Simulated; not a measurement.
# Charge state −3 of V_Th in ThCl4 (I4_1/amd)

How does the lattice of ThCl4 (I4_1/amd) respond to V_Th at charge −3, and which states lie at the filling edge? The model is a cell of 80 host atoms with 1 Th taken out.

Calculated with an electronic-structure code; plane-wave PAW DFT, PBEsol; relaxation and single points of a defect supercell at fixed charge in a uniform background.

## Step 1: The structure

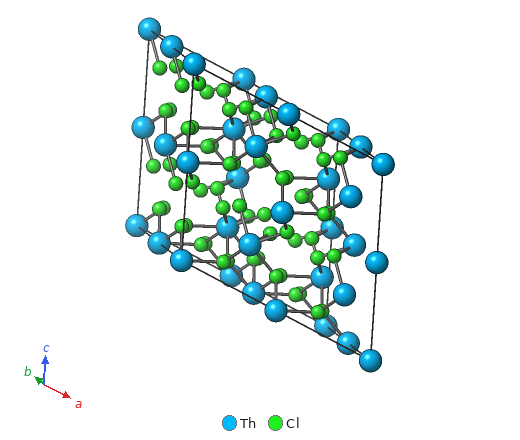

Start, viewed slightly off an axis; thorium blue, chlorine green. Bonds to atoms that aren't drawn are left out. Some periodic images of atoms are drawn too.

The cell holds 79 atoms: 15 Th and 64 Cl. Cell: a = 14.105 Å, b = 14.105 Å, c = 14.105 Å, α = 106.4°, β = 106.4°, γ = 115.8°. It derives from ThCl4 (space group I4_1/amd). Nearest the centre at fractional (0.500, 0.500, 0.500): Cl74 at 2.71 Å, Cl9 at 2.71 Å, Cl48 at 2.71 Å, Cl53 at 2.71 Å, Cl10 at 2.89 Å, Cl75 at 2.89 Å, Cl14 at 2.89 Å, Cl67 at 2.89 Å. The cell carries charge −3.

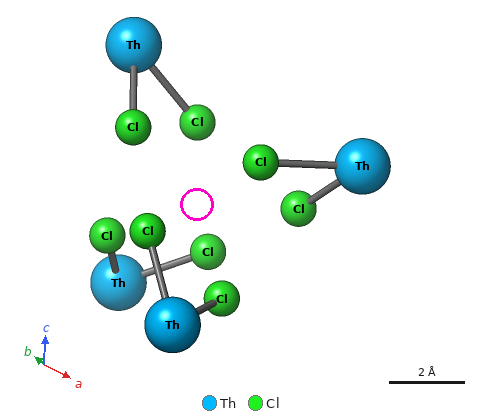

The atoms within 5 Å of the centre. A ring marks the centre wherever it is empty.

Structure file:

```xyz
79
Lattice="-8.4479 8.4479 7.4973 8.4479 -8.4479 7.4973 8.4479 8.4479 -7.4973" Properties=species:S:1:pos:R:3 pbc="T T T"
Th    0.0000    4.2239    1.8743
Th    0.0000    0.0000    0.0000
Cl    4.2239   -1.5671    3.2005
Cl    1.5671    0.0000    5.0748
Cl    2.6568    0.0000    0.5482
Cl    0.0000    1.5671    2.4225
Cl    4.2239    2.6568   -1.3261
Cl    5.7911    0.0000    0.5482
Cl    4.2239    1.5671    3.2005
Cl    2.6568    4.2239    1.3261
Th    4.2239    8.4479   -1.8743
Th    4.2239    4.2239   -3.7487
Cl    8.4479    2.6568   -0.5482
Cl    5.7911    4.2239    1.3261
Cl    6.8807    4.2239   -3.2005
Cl    4.2239    5.7911   -1.3261
Cl    8.4479    6.8807   -5.0748
Cl   10.0150    4.2239   -3.2005
Cl    8.4479    5.7911   -0.5482
Cl    6.8807    8.4479   -2.4225
Th    4.2239    0.0000    5.6230
Th    4.2239   -4.2239    3.7487
Cl    8.4479   -5.7911    6.9491
Cl    5.7911   -4.2239    8.8235
Cl    6.8807   -4.2239    4.2969
Cl    4.2239   -2.6568    6.1712
Cl    8.4479   -1.5671    2.4225
Cl   10.0150   -4.2239    4.2969
Cl    8.4479   -2.6568    6.9491
Cl    6.8807    0.0000    5.0748
Th    8.4479    4.2239    1.8743
Th    8.4479    0.0000    0.0000
Cl   12.6718   -1.5671    3.2005
Cl   10.0150    0.0000    5.0748
Cl   11.1046    0.0000    0.5482
Cl    8.4479    1.5671    2.4225
Cl   12.6718    2.6568   -1.3261
Cl   14.2389    0.0000    0.5482
Cl   12.6718    1.5671    3.2005
Cl   11.1046    4.2239    1.3261
Th   -4.2239    8.4479    5.6230
Th   -4.2239    4.2239    3.7487
Cl    0.0000    2.6568    6.9491
Cl   -2.6568    4.2239    8.8235
Cl   -1.5671    4.2239    4.2969
Cl   -4.2239    5.7911    6.1712
Cl    0.0000    6.8807    2.4225
Cl    1.5671    4.2239    4.2969
Cl    0.0000    5.7911    6.9491
Cl   -1.5671    8.4479    5.0748
Th    0.0000   12.6718    1.8743
Th    0.0000    8.4479    0.0000
Cl    4.2239    6.8807    3.2005
Cl    1.5671    8.4479    5.0748
Cl    2.6568    8.4479    0.5482
Cl    0.0000   10.0150    2.4225
Cl    4.2239   11.1046   -1.3261
Cl    5.7911    8.4479    0.5482
Cl    4.2239   10.0150    3.2005
Cl    2.6568   12.6718    1.3261
Th    0.0000    4.2239    9.3717
Th    0.0000    0.0000    7.4973
Cl    4.2239   -1.5671   10.6978
Cl    1.5671    0.0000   12.5721
Cl    2.6568    0.0000    8.0455
Cl    0.0000    1.5671    9.9199
Cl    4.2239    2.6568    6.1712
Cl    5.7911    0.0000    8.0455
Cl    4.2239    1.5671   10.6978
Cl    2.6568    4.2239    8.8235
Th    4.2239    8.4479    5.6230
Cl    8.4479    2.6568    6.9491
Cl    5.7911    4.2239    8.8235
Cl    6.8807    4.2239    4.2969
Cl    4.2239    5.7911    6.1712
Cl    8.4479    6.8807    2.4225
Cl   10.0150    4.2239    4.2969
Cl    8.4479    5.7911    6.9491
Cl    6.8807    8.4479    5.0748
```

Screening for the image-charge correction: ε∞ = (4.05, 4.05, 3.65), ε0 = (11.69, 11.69, 6.61), computed on the host (DFPT, PBEsol).

The cell's shortest repeat is 14.1 Å.

The run is spin-polarised, with the moment locked to 1 μB.

## Step 2: Relaxation, PBEsol

Random displacements of about 0.05 Å break the site symmetry at the start, so that the relaxation can reach a distorted minimum if there is one. Forces are taken at the zone centre alone. The cell holds 3 electrons more than the neutral one, with a uniform background that keeps it neutral on the whole. The electron count is odd, so at least one spin is unpaired; this run locks the moment at 1 μB.

qm3_M1.relax/input.yaml

```yaml
crystal:
  lattice:
    - [-4.22392626, 4.22392626, 3.74866518]
    - [4.22392626, -4.22392626, 3.74866518]
    - [4.22392626, 4.22392626, -3.74866518]
  atoms:
    - { symbol: Th, position: [0.75, 0.25, 0.5] }
    - { symbol: Th, position: [0.0, 0.0, 0.0] }
    - { symbol: Cl, position: [0.241373, 0.92688, 0.314493] }
    - { symbol: Cl, position: [0.67688, 0.862387, 0.185507] }
    - { symbol: Cl, position: [0.07312, 0.387613, 0.314493] }
    - { symbol: Cl, position: [0.508627, 0.32312, 0.185507] }
    - { symbol: Cl, position: [0.137613, 0.32312, 0.814493] }
    - { symbol: Cl, position: [0.07312, 0.758627, 0.685507] }
    - { symbol: Cl, position: [0.612387, 0.92688, 0.685507] }
    - { symbol: Cl, position: [0.67688, 0.491373, 0.814493] }
  supercell: [2, 2, 2]
  defects: [{ vacancy: 71 }]
total_charge: -3
basis:
  ecutwfc: 420
  xc_grid: 2
hamiltonian:
  xc: pbesol
  pseudopotentials: { kind: paw, paw: { folder: soft_1 }, xc_functional: pbe }
kpoints:
  mp_grid: { grid: [1, 1, 1] }
magnetization:
  spin_polarized: true
  initial_magnetization: 1
  spin_locking: { lock_magnetization: hard }
scf:
  occupations: { method: fixed }
  max_iter: 100
output:
  forces: true
  charged_corrections:
    epsilon: [4.05, 4.05, 3.65]
    static_epsilon: [11.69, 11.69, 6.61]
    defect_position: [0.5, 0.5, 0.5]
relax:
  f_tol: 0.02
  max_steps: 60
  random_displacement: { amplitude: 0.05, seed: 8685 }
checkpoint:
  write: "../qm3_M1.relax.run"
  compress: false
  write_wavefunctions: true
  write_every: 100000
```

Launch:

```bash
> dft run input.yaml --threads 8 --pin off --max-ram 17899MiB --backend cpu --events-out ev --progress --plain --runs-dir out
```

Numbers of over 12 decimals in the logs are rounded to 6 here.

Output:

```text
[... repeated set-up lines and file paths are left out, and long positions are rounded to six places ...]
Engine: dft, aarch64-unknown-linux-gnu
Pseudopotentials: kind: paw
Pseudopotential: Th, paw, valence charge 12, recommended cutoff 420 eV (normal), soft_1/Th.paw
Pseudopotential: Cl, paw, valence charge 7, recommended cutoff 420 eV (normal), soft_1/Cl.paw
Functional definition: PBEsol
  exchange = pbesol_x
  correlation = pbesol_c
Crystal: 79 atoms, lattice volume = 2140.224 Å³
Basis set: ecut = 420 eV, 41909 PW (Γ), exchange–correlation on 192×192×192 points (8 copies of the dense FFT grid, shifted against one another)
Bands: 395, of which v1, the nominal top of the filled ones, is band 316 counted from 1 (315 counted from 0)
Symmetry: 1 space group operations
k-points: 1
Non-local potential: Th, projectors of the file, l = 0: 3, l = 1: 2, l = 2: 2, l = 3: 3
Non-local potential: Cl, projectors of the file, l = 0: 2, l = 1: 2, l = 2: 1
PAW form: soft (Blöchl's): semilocal exchange-correlation on the pseudo side does not see the compensation charge
PAW frozen core: Th, regenerated for the run's functional, and the local potential with it (the file was generated under x = pbe(κ = 0.804, μ = 0.219515), c = pbe(β = 0.066725))
PAW frozen core: Cl, regenerated for the run's functional, and the local potential with it (the file was generated under x = pbe(κ = 0.804, μ = 0.219515), c = pbe(β = 0.066725))
PAW one-centre angular grid: Th, 590 points (default); XC on 64 Gauss nodes
PAW one-centre angular grid: Cl, 110 points (default); XC on 64 Gauss nodes
Initial density: superposition of atomic densities (chi_scale 0.1, normalization cell, long waves kept (reshape's long-wave potential 0.34 eV rms))
Starting moments: Σ|m| = 1 μB on 79 of 79 sites
Initial wavefunctions: pseudopotential atomic-orbital guess
Functional: x = pbesol(κ = 0.804, μ = 0.123457), c = pbesol(β = 0.046)
SCF iter   1: F=—  HF=-263982.785619 eV  |F-HF|=—  |Δ(HF+E_count)|=         —  Δρ=2.31e-2 (↑2.24e-2 ↓2.31e-2)  dr2=1.41e2  dr2_m=1.29e-1  M=1.000 μB ∫|m|=1.050 μB  β_m=0.30  ethr=3.10e-3  ⟨swp⟩=5.0  Hψ=3128  notcnv=0  defer=91
preconditioner: auto → Resta (q_TF=auto, 2.226 Å⁻¹)  ε∞=5.9  [insulator: Δε(μ)=0.024 eV  Ē_g=8.818 eV  n_scr=364 (ndim 8)  ℏωp=19.6 eV  f_vac=0.017  ε∞_Penn≈5.9]
spin=Collinear: Resta preconditioning applied to the charge; magnetization (m = ρ↑ − ρ↓) channel mixes plain (no charge-response kernel on spin).
SCF iter   2: F=—  HF=-263964.519808 eV  |F-HF|=—  |Δ(HF+E_count)|=    1.83e1  Δρ=1.09e-2 (↑9.73e-3 ↓1.09e-2)  dr2=2.09e1  dr2_m=1.47e-1  M=1.000 μB ∫|m|=1.075 μB  β_m=0.36  ethr=3.10e-3  ⟨swp⟩=4.0  Hψ=1942  notcnv=0  defer=145
SCF iter   3: F=—  HF=-263961.100525 eV  |F-HF|=—  |Δ(HF+E_count)|=    3.42e0  Δρ=7.11e-3 (↑5.04e-3 ↓7.11e-3)  dr2=5.60e0  dr2_m=1.15e-1  M=1.000 μB ∫|m|=1.173 μB  β_m=0.42  ethr=3.10e-3  ⟨swp⟩=4.5  Hψ=1223  notcnv=0  defer=126
SCF iter   4: F=—  HF=-263960.333740 eV  |F-HF|=—  |Δ(HF+E_count)|=   7.67e-1  Δρ=7.08e-3 (↑2.70e-3 ↓7.08e-3)  dr2=3.76e0  dr2_m=2.03e-1  M=1.000 μB ∫|m|=1.146 μB  β_m=0.45  ethr=8.87e-4  ⟨swp⟩=2.5  Hψ=1180  notcnv=0  defer=148
SCF iter   5: F=—  HF=-263960.311329 eV  |F-HF|=—  |Δ(HF+E_count)|=   2.24e-2  Δρ=7.33e-3 (↑1.68e-3 ↓7.33e-3)  dr2=3.65e0  dr2_m=2.28e-1  M=1.000 μB ∫|m|=1.154 μB  β_m=0.36  ethr=5.96e-4  ⟨swp⟩=2.5  Hψ=1148  notcnv=0  defer=150
SCF iter   6: F=—  HF=-263960.164948 eV  |F-HF|=—  |Δ(HF+E_count)|=   1.46e-1  Δρ=6.10e-3 (↑1.16e-3 ↓6.10e-3)  dr2=2.37e0  dr2_m=1.72e-1  M=1.000 μB ∫|m|=1.216 μB  β_m=0.66  ethr=5.78e-4  ⟨swp⟩=2.0  Hψ=975  notcnv=0  defer=124
SCF iter   7: F=—  HF=-263960.232297 eV  |F-HF|=—  |Δ(HF+E_count)|=   6.73e-2  Δρ=7.11e-3 (↑7.31e-4 ↓7.11e-3)  dr2=3.28e0  dr2_m=2.31e-1  M=1.000 μB ∫|m|=1.167 μB  β_m=0.48  ethr=3.76e-4  ⟨swp⟩=2.5  Hψ=1139  notcnv=0  defer=136
SCF iter   8: F=—  HF=-263960.178384 eV  |F-HF|=—  |Δ(HF+E_count)|=   5.39e-2  Δρ=6.43e-3 (↑4.08e-4 ↓6.43e-3)  dr2=2.58e0  dr2_m=1.97e-1  M=1.000 μB ∫|m|=1.176 μB  β_m=0.68  ethr=3.76e-4  ⟨swp⟩=2.5  Hψ=876  notcnv=0  defer=124
SCF iter   9: F=—  HF=-263960.113900 eV  |F-HF|=—  |Δ(HF+E_count)|=   6.45e-2  Δρ=5.25e-3 (↑2.07e-4 ↓5.25e-3)  dr2=1.67e0  dr2_m=1.36e-1  M=1.000 μB ∫|m|=1.154 μB  β_m=0.84  ethr=3.76e-4  ⟨swp⟩=1.5  Hψ=669  notcnv=0  defer=124
SCF iter  10: F=—  HF=-263960.106973 eV  |F-HF|=—  |Δ(HF+E_count)|=   6.93e-3  Δρ=5.78e-3 (↑1.55e-4 ↓5.78e-3)  dr2=2.10e0  dr2_m=1.67e-1  M=1.000 μB ∫|m|=1.160 μB  β_m=0.92  ethr=2.65e-4  ⟨swp⟩=1.0  Hψ=844  notcnv=0  defer=128
SCF iter  11: F=—  HF=-263960.085388 eV  |F-HF|=—  |Δ(HF+E_count)|=   2.16e-2  Δρ=5.19e-3 (↑1.37e-4 ↓5.19e-3)  dr2=1.72e0  dr2_m=1.32e-1  M=1.000 μB ∫|m|=1.150 μB  β_m=0.96  ethr=2.65e-4  ⟨swp⟩=1.0  Hψ=665  notcnv=0  defer=125
SCF iter  12: F=—  HF=-263960.080762 eV  |F-HF|=—  |Δ(HF+E_count)|=   4.63e-3  Δρ=3.57e-3 (↑1.15e-4 ↓3.57e-3)  dr2=7.44e-1  dr2_m=6.38e-2  M=1.000 μB ∫|m|=1.134 μB  β_m=0.98  ethr=2.65e-4  ⟨swp⟩=1.0  Hψ=665  notcnv=0  defer=125
SCF iter  13: F=—  HF=-263960.078873 eV  |F-HF|=—  |Δ(HF+E_count)|=   1.89e-3  Δρ=3.61e-3 (↑1.07e-4 ↓3.61e-3)  dr2=8.36e-1  dr2_m=6.40e-2  M=1.000 μB ∫|m|=1.122 μB  β_m=0.69  ethr=1.18e-4  ⟨swp⟩=1.0  Hψ=665  notcnv=0  defer=125
SCF iter  14: F=—  HF=-263960.073134 eV  |F-HF|=—  |Δ(HF+E_count)|=   5.74e-3  Δρ=1.55e-3 (↑5.52e-5 ↓1.55e-3)  dr2=1.61e-1  dr2_m=1.18e-2  M=1.000 μB ∫|m|=1.110 μB  β_m=0.84  ethr=1.18e-4  ⟨swp⟩=1.0  Hψ=665  notcnv=0  defer=125
SCF iter  15: F=—  HF=-263960.074056 eV  |F-HF|=—  |Δ(HF+E_count)|=   9.21e-4  Δρ=3.54e-3 (↑5.46e-5 ↓3.54e-3)  dr2=7.84e-1  dr2_m=6.15e-2  M=1.000 μB ∫|m|=1.124 μB  β_m=0.58  ethr=2.56e-5  ⟨swp⟩=1.0  Hψ=665  notcnv=0  defer=132  recentre
SCF iter  16: F=—  HF=-263960.068371 eV  |F-HF|=—  |Δ(HF+E_count)|=   5.68e-3  Δρ=1.12e-3 (↑2.56e-5 ↓1.12e-3)  dr2=8.59e-2  dr2_m=6.12e-3  M=1.000 μB ∫|m|=1.107 μB  β_m=0.60  ethr=2.56e-5  ⟨swp⟩=1.0  Hψ=665  notcnv=0  defer=126
SCF iter  17: F=—  HF=-263960.066044 eV  |F-HF|=—  |Δ(HF+E_count)|=   2.33e-3  Δρ=7.63e-4 (↑1.51e-5 ↓7.63e-4)  dr2=3.94e-2  dr2_m=2.85e-3  M=1.000 μB ∫|m|=1.106 μB  β_m=0.46  ethr=1.36e-5  ⟨swp⟩=1.0  Hψ=665  notcnv=0  defer=129
SCF iter  18: F=—  HF=-263960.065755 eV  |F-HF|=—  |Δ(HF+E_count)|=   2.90e-4  Δρ=1.98e-3 (↑2.94e-5 ↓1.98e-3)  dr2=2.24e-1  dr2_m=1.94e-2  M=1.000 μB ∫|m|=1.113 μB  β_m=0.90  ethr=6.24e-6  ⟨swp⟩=1.5  Hψ=744  notcnv=0  defer=134  recentre
SCF iter  19: F=—  HF=-263960.066917 eV  |F-HF|=—  |Δ(HF+E_count)|=   1.16e-3  Δρ=2.82e-3 (↑2.07e-5 ↓2.82e-3)  dr2=4.66e-1  dr2_m=3.88e-2  M=1.000 μB ∫|m|=1.121 μB  β_m=0.53  ethr=6.24e-6  ⟨swp⟩=1.0  Hψ=665  notcnv=0  defer=128
[...]
relax step   5: F+E_penalty+E_count = -263962.45989800 eV  Δ(F+E_penalty+E_count) = +2.140e-1 eV  max|allowed force component| = 4.735e-1 eV/Å  Δτ_max = 0.1400 Å  (19 SCF iters, rejected (line search))
relax step   6: F+E_penalty+E_count = -263962.69498753 eV  Δ(F+E_penalty+E_count) = -2.104e-2 eV  max|allowed force component| = 1.838e-2 eV/Å  Δτ_max = 0.0700 Å  (19 SCF iters, accepted)
relax step   7: F+E_penalty+E_count = -263962.69728550 eV  Δ(F+E_penalty+E_count) = -2.298e-3 eV  max|allowed force component| = 1.475e-2 eV/Å  Δτ_max = 0.0278 Å  (14 SCF iters, accepted)
relax step   8: F+E_penalty+E_count = -263962.69864792 eV  Δ(F+E_penalty+E_count) = -1.362e-3 eV  max|allowed force component| = 1.797e-2 eV/Å  Δτ_max = 0.0277 Å  (15 SCF iters, accepted)
relax step   9: F+E_penalty+E_count = -263962.69997772 eV  Δ(F+E_penalty+E_count) = -1.330e-3 eV  max|allowed force component| = 2.462e-2 eV/Å  Δτ_max = 0.0263 Å  (12 SCF iters, accepted)
relax step  10: F+E_penalty+E_count = -263962.70097138 eV  Δ(F+E_penalty+E_count) = -9.937e-4 eV  max|allowed force component| = 1.870e-2 eV/Å  Δτ_max = 0.0302 Å  (11 SCF iters, dr2 threshold 6.06e-7 eV, accepted)
iter 1 solved again at ethr=3.65e-12 eV; its pass at ethr=3.10e-3 eV (dr2=2.30e-8 eV) is discarded
SCF iter   1: F=—  HF=-263962.700971 eV  |F-HF|=—  |Δ(HF+E_count)|=         —  Δρ=5.53e-7 (↑2.22e-7 ↓5.53e-7)  dr2=2.35e-8  dr2_m=1.12e-9  M=1.000 μB ∫|m|=1.104 μB  β_m=0.30  ethr=3.65e-12  ⟨swp⟩=1.0  Hψ=1924  notcnv=0  defer=122
SCF iter   2: F=—  HF=-263962.700971 eV  |F-HF|=—  |Δ(HF+E_count)|=   5.24e-9  Δρ=1.64e-6 (↑1.65e-7 ↓1.64e-6)  dr2=1.89e-7  dr2_m=1.28e-8  M=1.000 μB ∫|m|=1.104 μB  β_m=0.21  ethr=3.65e-12  ⟨swp⟩=3.0  Hψ=1361  notcnv=0  recentre
iter 3 did not close the SCF: its close was put off for a magnetic moment that had not settled (scf_convergence_deferred on its scf_iter line)
SCF iter   3: F=-263962.700971 eV  HF=-263962.700971 eV  |F-HF|=1.06e-8  |Δ(HF+E_count)|=   2.91e-9  Δρ=5.64e-7 (↑1.66e-7 ↓5.64e-7)  dr2=2.37e-8  dr2_m=1.36e-9  M=1.000 μB ∫|m|=1.104 μB  β_m=0.21  ethr=3.65e-12  ⟨swp⟩=2.0  Hψ=1563  notcnv=0
iter 4 did not close the SCF: its close was put off for a magnetic moment that had not settled (scf_convergence_deferred on its scf_iter line)
SCF iter   4: F=-263962.700971 eV  HF=-263962.700971 eV  |F-HF|=5.65e-9  |Δ(HF+E_count)|=   3.38e-9  Δρ=4.24e-7 (↑1.05e-7 ↓4.24e-7)  dr2=1.24e-8  dr2_m=8.15e-10  M=1.000 μB ∫|m|=1.104 μB  β_m=0.17  ethr=3.65e-12  ⟨swp⟩=2.0  Hψ=1534  notcnv=0
SCF iter   5: F=-263962.700971 eV  HF=-263962.700971 eV  |F-HF|=8.15e-10  |Δ(HF+E_count)|=   1.40e-9  Δρ=1.50e-7 (↑8.59e-8 ↓1.50e-7)  dr2=2.40e-9  dr2_m=6.43e-11  M=1.000 μB ∫|m|=1.104 μB  ethr=1.97e-12  ⟨swp⟩=1.5  Hψ=1468  notcnv=0
SCF 11 converged in 5 iterations: F = -263962.700971 eV  dr2 = 2.40e-9
relax step  11: F+E_penalty+E_count = -263962.70097140 eV  Δ(F+E_penalty+E_count) = -1.385e-8 eV  max|allowed force component| = 1.874e-2 eV/Å  Δτ_max = 0.0000 Å  (5 SCF iters, accepted)
NSCF: frozen V_eff on 1 k-points
the band table was solved once a step of the walk had ended and its energy, with any forces and stress, was formed, with the checks that follow a solve (3672 applications of the Hamiltonian). They found nothing against the state; [...]
SCF converged after 5 iterations
Magnetization: 1.0000 μB (316.0000 up, 315.0000 down)
Absolute magnetization: 1.1050 μB (∫|ρ↑−ρ↓|, with the PAW one-centre terms)
Spin contamination: 0.0010 ħ² per cell (⟨S²⟩ above its minimum at these occupations)
Per-site moments (μB) at R_I (Å): [(-0.00320482, 1.059663), (3.197490473133157e-5, 1.105853), (0.015320, 1.108489), [... 76 left out ...]
Free energy (F): -263962.700971 eV
Harris-Foulkes:  -263962.700971 eV  (|F-HF|=8.15e-10)
Internal energy: -263962.700971 eV  (E = F + TS)
E sigma→0 (E₀):  -263962.700971 eV
Fermi energy:    4.271993 (↑ 4.136104, ↓ 4.271993) eV
--- Per-component energies (eV) ---
  E_band       = -2527.525991
  E_kinetic    = 13144.523693
  E_local      = -25110.384053  (includes V_loc(G=0)·N_el)
  E_nonlocal   = 4297.908228
  E_hartree    = 8107.925823
  E_xc         = -15735.467152
  E_vxc        = -10137.902919  (∫ρ·V_xc dr)
  E_paw        = -216161.921713  (= ΣΔE_a)
  E_vpaw       = -937.528953  (= ΣTr[D̂ρ^β])
  E_aug_tail   = 0.007027  (compensation charges beyond the density's cutoff)
  E_ewald      = -32512.369086
  E_core_change = 7.076262  (= ΣΔE_core)
  E_smearing   = -0.000000  (= −TS)
  E_closure    = -0.000000  (closes the sum)
  E_deformation_potential = -35.640882  (in the stress; not in F)
  Σ components = -263962.700971   (vs F -263962.700971, Δ=0.00e0)
--- Forces (eV/Å), atoms counted from 1 ---
  atom   1  Th     0.00614840     0.00322971    -0.00288236
  atom   2  Th     0.00846871    -0.00854621     0.00365483
  [... 6 atoms left out ...]
  atom   9  Cl    -0.00039565     0.00343873     0.00051513
  atom  10  Cl     0.00384095     0.00119115     0.00239381
  [... 3 atoms left out ...]
  atom  14  Cl     0.00065642    -0.00314848     0.00156339
  [... 6 atoms left out ...]
  atom  21  Th     0.00180472     0.00056669     0.00947374
  [... 26 atoms left out ...]
  atom  48  Cl     0.00480863     0.00018948    -0.00442555
  [... 4 atoms left out ...]
  atom  53  Cl     0.00134635    -0.00733863    -0.00254083
  [... 13 atoms left out ...]
  atom  67  Cl     0.00219917     0.00317081    -0.00074888
  [... 3 atoms left out ...]
  atom  71  Th    -0.00070738    -0.00492029     0.01128420
  [... 2 atoms left out ...]
  atom  74  Cl    -0.00770102     0.00038248     0.00685934
  atom  75  Cl     0.00025464     0.00050942    -0.00311208
  [... 4 atoms left out ...]
  max |Σ_I F_I| component: 1.40e-5 eV/Å
--- Charged-cell corrections in eV (Makov–Payne, q = -3.000 e, ε = [11.690, 11.690, 6.610]) ---
  F (periodic)     = -263962.700971  (uncorrected; the corrections below are reported, never added to it)
  E_corr1          = +1.502219  (monopole, q²α_M/2ε̄L, of the cell on which ε is isotropic)
  F Makov-Payne    = -263961.198753  (F + E_corr1; no measured alignment; for a localised charge, not one spread in a band: unchecked)
  no potential alignment in this run, which stands beside a crystal: run the host's input off dft write-host-input, and read the two finished runs by dft place-levels (neither reads a slab, a wire or a sheet, whose cell leaves a vacuum)
--- Band table (eV) ---
  k-point 0 ↑: bands = ["-34.3955", "-34.3541", "-34.3536", "-34.3533", [... 387 left out ...] "8.0965", "8.1010", "8.2133", "8.2553"]
  k-point 0 ↓: bands = ["-34.3955", "-34.3540", "-34.3536", "-34.3532", [... 387 left out ...] "8.0975", "8.1018", "8.2132", "8.2574"]
--- Relaxed structure (11 steps of the walk, 10 accepted, 0 SCFs on fresh bases) ---
  F+E_penalty+E_count = -263962.70097140 eV   max|allowed force component| = 1.874e-2 eV/Å
  atoms:
    - { symbol: Th, position: [0.374742, 0.130293, 0.255098] }
    - { symbol: Th, position: [0.001216, -0.001280, 1.0950021042794916e-5] }
    [... 6 atoms left out ...]
    - { symbol: Cl, position: [0.321605, 0.471270, 0.332195] }
    - { symbol: Cl, position: [0.328304, 0.214012, 0.409628] }
    [... 3 atoms left out ...]
    - { symbol: Cl, position: [0.305625, 0.418971, 0.590376] }
    [... 6 atoms left out ...]
    - { symbol: Th, position: [0.380574, 0.624538, 0.255225] }
    [... 26 atoms left out ...]
    - { symbol: Cl, position: [0.511191, 0.360511, 0.332362] }
    [... 4 atoms left out ...]
    - { symbol: Cl, position: [0.639588, 0.488714, 0.667589] }
    [... 13 atoms left out ...]
    - { symbol: Cl, position: [0.581271, 0.695482, 0.410474] }
    [... 3 atoms left out ...]
    - { symbol: Th, position: [0.869546, 0.625133, 0.744781] }
    [... 2 atoms left out ...]
    - { symbol: Cl, position: [0.528856, 0.678753, 0.668051] }
    - { symbol: Cl, position: [0.786333, 0.671100, 0.589623] }
    [... 4 atoms left out ...]
```

Elapsed: 4.4 min, on 8 threads of Arm Neoverse V2, shared host; peak memory 4.6 GiB; 34 min of CPU time.

[end of part 1 of 2]

[Logs are printed without paths, hosts, clocks, repeated set-up lines and the standing remarks that a program may print on its own settings, such as how far it seeks lower states.]

[Hosts, paths, dates, database ids (printed as entryN), source tags and the programs' standing remarks are cut or masked in the printed files.]

[A defect's name tells the site on which it was built; relaxed atoms can leave that site.]

[For some hosts the program warned that the k-mesh of the response run may be too coarse for force constants and the static dielectric constant; such warnings are not shown here.]
